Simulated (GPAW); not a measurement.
BaTe (Fm-3m), treated twice.

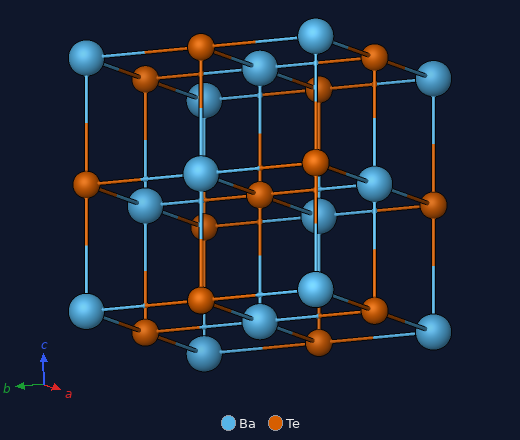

The structure (barium blue, tellurium orange). Some periodic images of atoms are drawn too.

The database entry behind the starting cell differs from later determinations by our own check (about 0.2 % short), so it need not match the best structure at ambient conditions.

```
Ba Te
1.0
     0.00000    3.49300    3.49300
     3.49300    0.00000    3.49300
     3.49300    3.49300    0.00000
Ba Te
1 1
Direct
  0.00000 0.00000 0.00000
  0.50000 0.50000 0.50000
```

The cell and positions come from the Crystallography Open Database and are kept as given unless a step says otherwise. Spin-orbit coupling is left out unless a run names it.

The first (GPAW, G0W0 on PBE, PAW, 4×4×4 mesh, 182 bands, screening to 96 eV, Godby-Needs plasmon pole) moved the gap on the mesh from 1.53 eV to 2.45 eV.

Question: What gap does the second give (GPAW, one-shot Hartree-Fock on PBE, PAW, 4×4×4 mesh, static)?

7.19 eV, that is +4.75 eV from the first. Without screening, exchange opens the gap far too much.

Wall times in the study that this comes from, which may hold more runs than are used here (GPAW, BaTe, 2 atoms, cutoff 450 eV), all on 4 MPI ranks of Arm Neoverse V1, shared host:

| run | level | k-mesh | bands | screening cutoff | frequencies | wall time |
| --- | --- | --- | --- | --- | --- | --- |
| SCF | PBE | 6×6×6 | – | – | – | 5.8 s |
| states at fixed density | PBE | 4×4×4 | 401 | – | – | 18 s |
| G0W0 | PBE | 4×4×4 | 182 | 96 eV | plasmon pole | 52 s |
| hybrid levels | Hartree-Fock on PBE | 4×4×4 | – | – | – | 3.8 s |

Each time is that of one step. Some steps read the files of earlier runs, which need not all be listed here.

[Paths, hosts, dates, memory and timing lines, banners, echoed tables and standing remarks are left out of the program output.]

[Logs are printed without paths, hosts, clocks, repeated set-up lines and the standing remarks that a program may print on its own settings, such as how far it seeks lower states.]

[Runs of the session that timed out or met a known fault of the program may be left out.]

[Hosts, paths, dates, database ids (printed as entryN), source tags and the programs' standing remarks are cut or masked in the printed files.]
